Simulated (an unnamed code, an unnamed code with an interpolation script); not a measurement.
# Settings in Wannier-interpolated G0W0: CsPbF3 (R3c), part 2 of 2

Wanted: errors and cost of interpolated bands of CsPbF3 (R3c) under coarser or faulty settings.

unnamed code; maximally localised Wannier functions, LDA, plane waves, PAW; PAW set soft_1. Known limits of the many-body steps: not at the basis limit; no spin-orbit coupling; coarse k mesh.

So far. Step 4 (Wannier model on 8×8×8): Near the gap the model misses directly solved bands by 1.8 meV r.m.s. and by 22 meV at most in the window tested. This tests the starting bands, not the corrections carried with them.

### Step 5. Wannier model on 4×4×4

The input, input.yaml:

```yaml
crystal:
  lattice:
    - [3.424965, 1.9774044647, 5.3735]
    - [-3.424965, 1.9774044647, 5.3735]
    - [0.0, -3.9548089294, 5.3735]
  atoms:
    - { symbol: Cs, position: [0.2428, 0.2428, 0.2428] }
    - { symbol: Cs, position: [0.7428, 0.7428, 0.7428] }
    - { symbol: Pb, position: [0.9924, 0.9924, 0.9924] }
    - { symbol: Pb, position: [0.4924, 0.4924, 0.4924] }
    - { symbol: F, position: [0.7819, 0.6854, 0.2827] }
    - { symbol: F, position: [0.2827, 0.7819, 0.6854] }
    - { symbol: F, position: [0.6854, 0.2827, 0.7819] }
    - { symbol: F, position: [0.7827, 0.1854, 0.2819] }
    - { symbol: F, position: [0.1854, 0.2819, 0.7827] }
    - { symbol: F, position: [0.2819, 0.7827, 0.1854] }
kpoints:
  mp_grid: { grid: [4, 4, 4] }
hamiltonian:
  xc: lda
  pseudopotentials: { kind: paw, paw: { folder: soft_1 }, xc_functional: pbe }
scf:
  occupations: { method: fixed }
  n_extra_bands: 116
output:
  wannier:
    kmesh: [4, 4, 4]
    projections:
      - { species: Cs, l: p, shell: 5 }
      - { species: F, l: p, shell: 2 }
      - { species: Pb, l: s, shell: 6 }
      - { species: Pb, l: p, shell: 6 }
    minimise: true
    write_hr: true
    seedname: w
    conv_tol: 1.0e-06
    max_iter: 20000
    stability_check: false
    disentanglement:
      window: [-3.8, 12.59]
      frozen_window: [-3.8, 9.59]
      conv_tol: 1.0e-08
```

On the command line:

```sh
dft run input.yaml --threads 2 --pin off --max-ram 92160MiB --backend cuda --events-out ev --progress --plain --runs-dir out --devices 1 --max-vram 13GiB
```

Numbers of over 12 decimals in the logs are rounded to 6 here.

The log of the run:

```text
[...]
GPUs: using 1 of 1 available (devices: 1).
[...]
GPU FFT provider: cuFFT
GPU libraries: cuBLAS 13.8.2, cuFFT 12.4.0, cuSOLVER 12.3.4
Crystal: 10 atoms, lattice volume = 218.353 Å³
Basis set: ecut = 420 eV, 4259 PW (Γ)
Bands: 160, of which v1, the nominal top of the filled ones, is band 44 counted from 1 (43 counted from 0)
Symmetry: 6 space group operations
[...]
k-points: 13 of 64 (time reversal used)
[...]
GPU buffer pool allocated for 91125 grid points (all kernels)
[...]
SCF iter   1: F=—  HF=-38997.210365 eV  |F-HF|=—  |Δ(HF+E_count)|=         —  Δρ=1.31e-1  dr2=3.18e1  ethr=3.10e-3  ⟨swp⟩=4.5  Hψ=7270  notcnv=0  defer=1471
[...]
SCF iter   9: F=-38988.899544 eV  HF=-38988.899544 eV  |F-HF|=1.67e-9  |Δ(HF+E_count)|=   8.73e-8  Δρ=1.25e-6  dr2=2.93e-9  ethr=1.14e-10  ⟨swp⟩=17.5  Hψ=21232  notcnv=0
SCF 1 converged in 9 iterations: F = -38988.899544 eV  dr2 = 2.93e-9
[...]
SCF converged after 9 iterations
Free energy (F): -38988.899544 eV
[...]
Internal energy: -38988.899544 eV  (E = F + TS)
E sigma→0 (E₀):  -38988.899544 eV
Fermi energy:    4.850374 eV
[...]
--- Band table (eV; the first three rows and the last of 13) ---
  k-point 0: bands = [... 40 lower, 1.9969, 1.9969, 2.1792, 4.8504, 8.1045, 8.1045, 8.2226, 9.8984, ... 112 higher]
  k-point 1: bands = [... 40 lower, 1.9792, 1.9864, 2.3896, 4.3552, 8.3785, 8.5485, 9.0097, 9.8319, ... 112 higher]
  k-point 2: bands = [... 40 lower, 1.9875, 1.9875, 3.2569, 3.2569, 9.2947, 9.2947, 9.5139, 9.5139, ... 112 higher]
  k-point 12: bands = [... 40 lower, 1.9031, 1.9031, 3.2479, 3.2479, 9.5896, 9.5896, 9.5936, 9.5936, ... 112 higher]
[...]
WARN: <dir> 232 periodic images of 220 elements of H(R) lie 4.88e-4 to 1.95e-3 Å beyond their element's nearest image, near the 9.77e-4 Å window within which an element is shared among its images; whether they share it moves the interpolated H(k) by 4.6e-3 eV (Frobenius norm, root mean square over the Brillouin zone); at the model's own mesh points H(k) does not change
```

It took 21 s on 1 × NVIDIA H100 80GB HBM3 (shared by 6 runs) with 2 threads of AMD EPYC 7R13 (Zen 3), shared host; peak memory 1.2 GiB.

Numbers from this step:

* gauge-invariant spread: 43.98 Å²
* diagonal spread: 0.01279 Å²
* off-diagonal spread: 3.668 Å²
* total spread: 47.66 Å²
* least projectability: 0.6816
* localisation steps: 188
* disentanglement steps: 53
* r.m.s. interpolation error: 0.004239 eV
* r.m.s. error near the gap: 0.01007 eV

Near the gap the model misses directly solved bands by 10.1 meV r.m.s. and by 73 meV at most in the window tested. This tests the starting bands, not the corrections carried with them.

Frozen up to 4.74 eV; above it the model need not follow the bands. Electronic bands along the path, in eV, zero at the valence-band top; v1 is the highest filled band, c1 the lowest empty one:

```csv
point,v4,v3,v2,v1,c1,c2,c3,c4
Γ,-2.85,-2.85,-2.67,0.00,3.25,3.25,3.37,5.78
T,-2.95,-2.95,-1.60,-1.60,4.74,4.74,4.76,4.76
H2,-2.87,-2.87,-1.23,-1.23,3.78,3.78,4.98,4.98
jump to H0,-2.87,-2.87,-1.23,-1.23,3.78,3.78,4.98,4.98
L,-2.86,-2.86,-1.59,-1.59,4.44,4.44,4.66,4.66
Γ,-2.85,-2.85,-2.67,0.00,3.25,3.25,3.37,5.78
S0,-2.92,-2.82,-1.40,-1.05,3.64,4.15,4.47,5.23
jump to S2,-2.92,-2.82,-1.40,-1.05,3.64,4.15,4.47,5.23
F,-2.92,-2.79,-1.56,-0.67,3.47,4.10,4.16,5.62
Γ,-2.85,-2.85,-2.67,0.00,3.25,3.25,3.37,5.78
```

The same for Kohn-Sham, solved directly:

```csv
point,v4,v3,v2,v1,c1,c2,c3,c4
Γ,-2.85,-2.85,-2.67,0.00,3.25,3.25,3.37,5.05
T,-2.95,-2.95,-1.60,-1.60,4.74,4.74,4.74,4.74
H2,-2.87,-2.87,-1.23,-1.23,3.78,3.78,4.97,4.97
H0,-2.87,-2.87,-1.23,-1.23,3.78,3.78,4.97,4.97
L,-2.86,-2.86,-1.59,-1.59,4.44,4.44,4.66,4.66
Γ,-2.85,-2.85,-2.67,0.00,3.25,3.25,3.37,5.05
S0,-2.92,-2.82,-1.41,-1.06,3.61,4.14,4.46,5.23
S2,-2.92,-2.82,-1.41,-1.06,3.61,4.14,4.46,5.23
F,-2.92,-2.79,-1.56,-0.67,3.47,4.10,4.16,5.62
Γ,-2.85,-2.85,-2.67,0.00,3.25,3.25,3.37,5.05
```

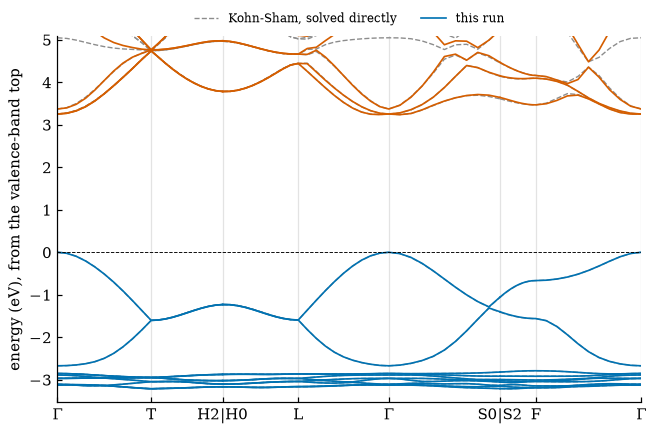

Electronic bands along the path; lines of filled and empty bands in two colours; dashed: Kohn-Sham, solved directly.

### Step 6. A faulty Wannier input

Edit input.yaml of step 5 so:

```diff
@@ -39,4 +39,4 @@
     disentanglement:
-      window: [-3.8, 12.59]
-      frozen_window: [-3.8, 9.59]
+      window: [-8.65, 7.74]
+      frozen_window: [-8.65, 4.74]
       conv_tol: 1.0e-08
```

The log of the run:

```text
scf.n_extra_bands = 116 over 44 filled bands (N_el = 88.0): the run solves 160 bands
GPUs: using 1 of 1 available (devices: 1).
Engine: dft, x86_64-unknown-linux-gnu
Pseudopotentials: kind: paw
Pseudopotential: Cs, paw, valence charge 9, recommended cutoff 420 eV (normal), soft_1/Cs.paw
Pseudopotential: Pb, paw, valence charge 14, recommended cutoff 420 eV (normal), soft_1/Pb.paw
Pseudopotential: F, paw, valence charge 7, recommended cutoff 420 eV (normal), soft_1/F.paw
Functional definition: SPW92
  exchange = slater_x
  correlation = pw_c
device memory: the entry about to start is reckoned to put 3.9 GiB on a device that reports 36.5 GiB free (of which the cap on the GPU budget leaves the run 13.0 GiB)
GPU FFT provider: cuFFT
GPU libraries: cuBLAS 13.8.2, cuFFT 12.4.0, cuSOLVER 12.3.4
Crystal: 10 atoms, lattice volume = 218.353 Å³
Basis set: ecut = 420 eV, 4259 PW (Γ)
Bands: 160, of which v1, the nominal top of the filled ones, is band 44 counted from 1 (43 counted from 0)
Symmetry: 6 space group operations
Space group: R3c (ITA 161), of the structure as read, at distance tolerance 6.0e-5 Å
k-points: 13 of 64 (time reversal used)
Non-local potential: Cs, projectors of the file, l = 0: 3, l = 1: 2, l = 2: 2, l = 3: 2
Non-local potential: Pb, projectors of the file, l = 0: 2, l = 1: 2, l = 2: 2, l = 3: 1
Non-local potential: F, projectors of the file, l = 0: 2, l = 1: 2, l = 2: 1
PAW form: soft (Blöchl's): semilocal exchange-correlation on the pseudo side does not see the compensation charge
[...]
NSCF: frozen V_eff on 13 k-points
[...]
device memory: the entry about to start is reckoned to put 3.0 GiB on a device that reports 36.3 GiB free (of which the cap on the GPU budget leaves the run 13.0 GiB)
NSCF: frozen V_eff on 16 k-points
the Wannier pass solved 16 of the 64 points of its mesh, and has the states at the others by symmetry: states obtained by the crystal's operations at points that were solved too leave a residual of 5.17e-13 eV (read by the count's bands and the next), within 1.11e-5 eV
SCF converged after 9 iterations
Free energy (F): -38988.899544 eV
Harris-Foulkes:  -38988.899544 eV  (|F-HF|=1.67e-9)
Internal energy: -38988.899544 eV  (E = F + TS)
E sigma→0 (E₀):  -38988.899544 eV
Fermi energy:    4.850374 eV
--- Per-component energies (eV) ---
  E_band       = -446.558845
  E_kinetic    = 2048.044857
  E_local      = -7049.058496  (includes V_loc(G=0)·N_el)
  E_nonlocal   = 1204.394399
  E_hartree    = 2741.365534
  E_xc         = -1219.968788
  E_vxc        = -1142.306345  (∫ρ·V_xc dr)
  E_paw        = -31113.674718  (= ΣΔE_a)
  E_vpaw       = -990.369783  (= ΣTr[D̂ρ^β])
  E_aug_tail   = 0.004174  (compensation charges beyond the density's cutoff)
  E_ewald      = -5601.071887
  E_core_change = 1.065382  (= ΣΔE_core)
  E_smearing   = -0.000000  (= −TS)
  E_closure    = -0.000000  (closes the sum)
  Σ components = -38988.899544   (vs F -38988.899544, Δ=0.00e0)
--- Band table (eV; the first three rows and the last of 13) ---
  k-point 0: bands = [... 40 lower, 1.9969, 1.9969, 2.1792, 4.8504, 8.1045, 8.1045, 8.2226, 9.8984, ... 112 higher]
  k-point 1: bands = [... 40 lower, 1.9792, 1.9864, 2.3896, 4.3552, 8.3785, 8.5485, 9.0097, 9.8319, ... 112 higher]
  k-point 2: bands = [... 40 lower, 1.9875, 1.9875, 3.2569, 3.2569, 9.2947, 9.2947, 9.5139, 9.5139, ... 112 higher]
  k-point 12: bands = [... 40 lower, 1.9031, 1.9031, 3.2479, 3.2479, 9.5896, 9.5896, 9.5936, 9.5936, ... 112 higher]
```

It took 12 s on 1 × NVIDIA H100 80GB HBM3 (shared by 6 runs) with 2 threads; peak memory 1.2 GiB.

The self-consistent loop converged; the step after it was not made. The program's words: output.wannier: at mesh point 0 (counted from 0) output.wannier.disentanglement.window holds 26 states for 32 functions, beside 0 of inner shells that are left out. Raise the window's top, and output.wannier.disentanglement.top_band where it is typed. No Wannier file is written

The fault put into this input: windows typed from the Fermi level.

### Step 7. G0W0: 4×4×4 mesh, 734 empty bands, screening to 130 eV, PAW set soft_1 files

G0W0 replaces the xc potential by the self-energy, built once from these orbitals. Only a window of levels is corrected, while the sums run over the empty bands that the input names.

This step: G0W0 on LDA, plane waves, PAW; PAW set soft_1.

input.yaml, the sections that differ from step 6:

```yaml
scf:
  occupations: { method: fixed }
gw:
  n_empty_bands: 734
  ecut_chi: 130.0
  qp_bands: [v26, c6]
  screening: { model: contour_deformation }
# crystal, kpoints, hamiltonian: as in step 6
# output: removed
```

The log of the run:

```text
GPUs: using 1 of 1 available (devices: 1).
[...]
GPU FFT provider: cuFFT
GPU libraries: cuBLAS 13.8.2, cuFFT 12.4.0, cuSOLVER 12.3.4
Crystal: 10 atoms, lattice volume = 218.353 Å³
Basis set: ecut = 420 eV, 4259 PW (Γ)
Bands: 54, of which v1, the nominal top of the filled ones, is band 44 counted from 1 (43 counted from 0)
Symmetry: 6 space group operations
[...]
k-points: 13 of 64 (time reversal used)
[...]
0    26     -0.9108   -21.3985     2.3833   -17.8526  0.7502    -2.0420    -2.0734  root
[...]
12    47      9.5936    -9.2818    -3.3621   -13.9859  0.8213    10.9611    10.9355  root
    12    48      9.5936    -9.2818    -3.3621   -13.9859  0.8213    10.9611    10.9355  root
    12    49      9.5936    -9.2818    -3.3621   -13.9859  0.8213    10.9611    10.9355  root
    12    50      9.5936    -9.2818    -3.3621   -13.9859  0.8213    10.9611    10.9355  root
[key lines of the parts left out:]
SCF converged after 9 iterations
Free energy (F): -38988.899544 eV
Fermi energy:    4.850428 eV
```

Run time: 4.2 min. Hardware: 1 × NVIDIA H100 80GB HBM3 (shared by 6 runs) with 2 threads; peak memory 2.6 GiB; 6.3 min of CPU time.

The G0W0 gap on the mesh is 5.199 eV.

### Step 8. G0W0: 2×2×2 mesh, 734 empty bands, screening to 130 eV, PAW set soft_1 files

Edit input.yaml of step 7 so:

```diff
@@ -17,3 +17,3 @@
 kpoints:
-  mp_grid: { grid: [4, 4, 4] }
+  mp_grid: { grid: [2, 2, 2] }
 hamiltonian:
```

The log of the run:

```text
GPUs: using 1 of 1 available (devices: 1).
[...]
GPU FFT provider: cuFFT
GPU libraries: cuBLAS 13.8.2, cuFFT 12.4.0, cuSOLVER 12.3.4
Crystal: 10 atoms, lattice volume = 218.353 Å³
Basis set: ecut = 420 eV, 4259 PW (Γ)
Bands: 54, of which v1, the nominal top of the filled ones, is band 44 counted from 1 (43 counted from 0)
Symmetry: 6 space group operations
[...]
k-points: 4 of 8
[...]
0    26     -0.9110   -21.4129     2.4976   -17.8519  0.7262    -2.0192    -1.9744  root
[...]
3    47      9.5939    -9.2471    -3.4292   -13.9871  0.8160    10.9332    10.9047  root
     3    48      9.5939    -9.2471    -3.4292   -13.9871  0.8160    10.9332    10.9047  root
     3    49      9.5939    -9.2471    -3.4292   -13.9871  0.8160    10.9332    10.9047  root
     3    50      9.5939    -9.2471    -3.4292   -13.9871  0.8160    10.9332    10.9047  root
[key lines of the parts left out:]
SCF converged after 9 iterations
Free energy (F): -38988.885506 eV
Fermi energy:    4.853064 eV
```

Elapsed: 15 s, on 1 × NVIDIA H100 80GB HBM3 (shared by 6 runs) with 2 threads; peak memory 1.6 GiB; 18 s of CPU time.

The G0W0 gap on the mesh is 5.191 eV.

### Step 9. G0W0: 4×4×4 mesh, 341 empty bands, screening to 78 eV, PAW set soft_1 files

Edit input.yaml of step 8 so:

```diff
@@ -17,3 +17,3 @@
 kpoints:
-  mp_grid: { grid: [2, 2, 2] }
+  mp_grid: { grid: [4, 4, 4] }
 hamiltonian:
@@ -24,4 +24,4 @@
 gw:
-  n_empty_bands: 734
-  ecut_chi: 130.0
+  n_empty_bands: 341
+  ecut_chi: 78
   qp_bands: [v26, c6]
```

The log of the run:

```text
GPUs: using 1 of 1 available (devices: 1).
[...]
GPU FFT provider: cuFFT
GPU libraries: cuBLAS 13.8.2, cuFFT 12.4.0, cuSOLVER 12.3.4
Crystal: 10 atoms, lattice volume = 218.353 Å³
Basis set: ecut = 420 eV, 4259 PW (Γ)
Bands: 54, of which v1, the nominal top of the filled ones, is band 44 counted from 1 (43 counted from 0)
Symmetry: 6 space group operations
[...]
k-points: 13 of 64 (time reversal used)
[...]
0    26     -0.9108   -21.3985     2.6312   -17.8526  0.7541    -1.8005    -1.8255  root
[...]
12    47      9.5936    -9.2818    -3.2324   -13.9859  0.8228    11.0972    11.0652  root
    12    48      9.5936    -9.2818    -3.2324   -13.9859  0.8228    11.0972    11.0652  root
    12    49      9.5936    -9.2818    -3.2324   -13.9859  0.8228    11.0972    11.0652  root
    12    50      9.5936    -9.2818    -3.2324   -13.9859  0.8228    11.0972    11.0652  root
[key lines of the parts left out:]
SCF converged after 9 iterations
Free energy (F): -38988.899544 eV
Fermi energy:    4.850428 eV
```

Run time: 91 s. Hardware: 1 × NVIDIA H100 80GB HBM3 (shared by 6 runs) with 2 threads; peak memory 1.8 GiB.

The G0W0 gap on the mesh is 5.107 eV.

### Step 10. G0W0: 4×4×4 mesh, 734 empty bands, screening to 130 eV, plasmon pole, PAW set soft_1 files

Edit input.yaml of step 9 so:

```diff
@@ -24,5 +24,5 @@
 gw:
-  n_empty_bands: 341
-  ecut_chi: 78
+  n_empty_bands: 734
+  ecut_chi: 130.0
   qp_bands: [v26, c6]
-  screening: { model: contour_deformation }
+  screening: { model: godby_needs }
```

The log of the run:

```text
GPUs: using 1 of 1 available (devices: 1).
[...]
GPU FFT provider: cuFFT
GPU libraries: cuBLAS 13.8.2, cuFFT 12.4.0, cuSOLVER 12.3.4
Crystal: 10 atoms, lattice volume = 218.353 Å³
Basis set: ecut = 420 eV, 4259 PW (Γ)
Bands: 54, of which v1, the nominal top of the filled ones, is band 44 counted from 1 (43 counted from 0)
Symmetry: 6 space group operations
[...]
k-points: 13 of 64 (time reversal used)
[...]
0    26     -0.9108   -21.3985     2.2818   -17.8526  0.8102    -2.1850    -2.1750  root
[...]
12    47      9.5936    -9.2818    -3.2764   -13.9859  0.8426    11.0314    11.0213  root
    12    48      9.5936    -9.2818    -3.2764   -13.9859  0.8426    11.0314    11.0213  root
    12    49      9.5936    -9.2818    -3.2764   -13.9859  0.8426    11.0314    11.0213  root
    12    50      9.5936    -9.2818    -3.2764   -13.9859  0.8426    11.0314    11.0213  root
[key lines of the parts left out:]
SCF converged after 9 iterations
Free energy (F): -38988.899544 eV
Fermi energy:    4.850428 eV
```

Wall time 12 min (1 × NVIDIA H100 80GB HBM3 (shared by 6 runs) with 2 threads); peak memory 7.5 GiB; 21 min of CPU time.

The G0W0 gap on the mesh is 5.156 eV.

### Step 11. Interpolated results

Times are wall times on 1 × NVIDIA H100 80GB HBM3 (shared by 6 runs) with 2 threads of AMD EPYC 7R13 (Zen 3), shared host, good to a factor of about two.

```csv
GW mesh,empty bands,cutoff (eV),frequency,gap on mesh (eV),gap over zone (eV),direct gap (eV),valence width (eV),GW time
4×4×4,734,130,contour deformation,5.199,5.175,5.199,8.807,4.2 min
2×2×2,734,130,contour deformation,5.191,5.151,5.192,8.765,15 s
4×4×4,341,78,contour deformation,5.107,5.085,5.107,8.866,91 s
4×4×4,734,130,plasmon pole,5.156,5.132,5.156,9.297,12 min
```

### Step 12. What came out

```
4×4×4 mesh, 734 empty bands, screening to 130 eV, PAW set soft_1 files               : 5.17 eV
2×2×2 mesh, 734 empty bands, screening to 130 eV, PAW set soft_1 files               : 5.15 eV
4×4×4 mesh, 341 empty bands, screening to 78 eV, PAW set soft_1 files                : 5.08 eV
4×4×4 mesh, 734 empty bands, screening to 130 eV, plasmon pole, PAW set soft_1 files : 5.13 eV
```

**Reading.** The largest change, −0.09 eV in the gap over the zone, comes with 4×4×4 mesh, 341 empty bands, screening to 78 eV, PAW set soft_1 files. The first run is a reference, not a converged one, and where a row moves several settings no single cause can be named. Rows on another GW mesh add that mesh's corrections to the bands of the one model. With 2×2×2 mesh, 734 empty bands, screening to 130 eV, PAW set soft_1 files the gap over the zone moves by −0.02 eV and that on the mesh by −0.01 eV. With 4×4×4 mesh, 341 empty bands, screening to 78 eV, PAW set soft_1 files the gap over the zone moves by −0.09 eV and that on the mesh by −0.09 eV. With 4×4×4 mesh, 734 empty bands, screening to 130 eV, plasmon pole, PAW set soft_1 files the gap over the zone moves by −0.04 eV and that on the mesh by −0.04 eV. Gaps over the zone and on the mesh differ where an edge lies off the mesh, or where a GW run starts from another density: the starting gap over the zone is 3.239 eV, on the GW meshes it is 3.254 eV and 3.251 eV. Where an edge is built on 6p states of lead, bismuth or thallium, scalar-relativistic gaps usually stand too wide, by a few tenths to over one eV. The many-body steps are scalar-relativistic: spin-orbit coupling is not in them.

[Paths, hosts, dates, memory and timing lines, banners, echoed tables and standing remarks are left out of the program output.]

[Logs are printed without paths, hosts, clocks, repeated set-up lines and the standing remarks that a program may print on its own settings, such as how far it seeks lower states.]

[Runs of the session that timed out or met a known fault of the program may be left out.]

[Hosts, paths, dates, database ids (printed as entryN), source tags and the programs' standing remarks are cut or masked in the printed files.]
